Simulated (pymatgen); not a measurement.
# CaC₂: powder lines when the lattice is scaled

CaC₂ in the triclinic space group P1̄; a = 3.940 Å, b = 7.258 Å, c = 7.270 Å, α = 70.8°, β = 85.8° and γ = 88.7°. Kinematic patterns for X-rays of 0.4138 Å, computed for this cell and for copies with all axes scaled by −1.0 % and +2.0 %.

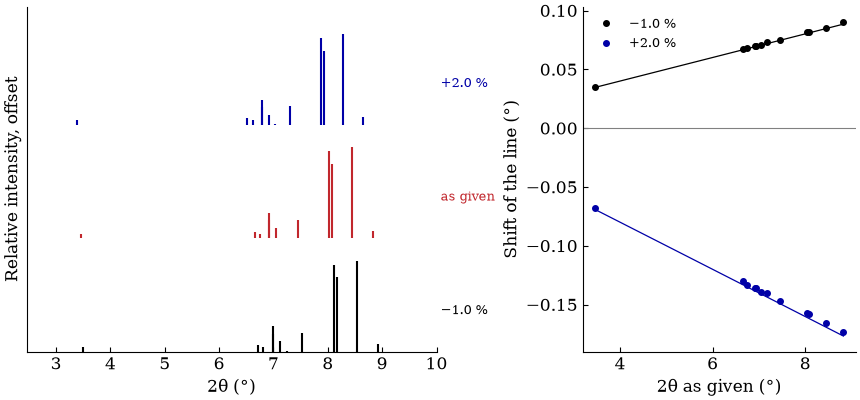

When every axis grows by 2.0 %, (010) at 3.46° moves by −0.07° and (121) at 8.82° by −0.17°. Differentiating Bragg's law gives Δ(2θ) = −2 tan θ · Δd/d (the curves on the right), so the same strain shifts lines at high angles most. That's why lattice constants are best taken from them.

Run times and hardware (pymatgen, X-ray powder pattern, CaC2): 3 runs, 1.4 to 1.5 s each, on 1 thread of Arm Neoverse V1, shared host.
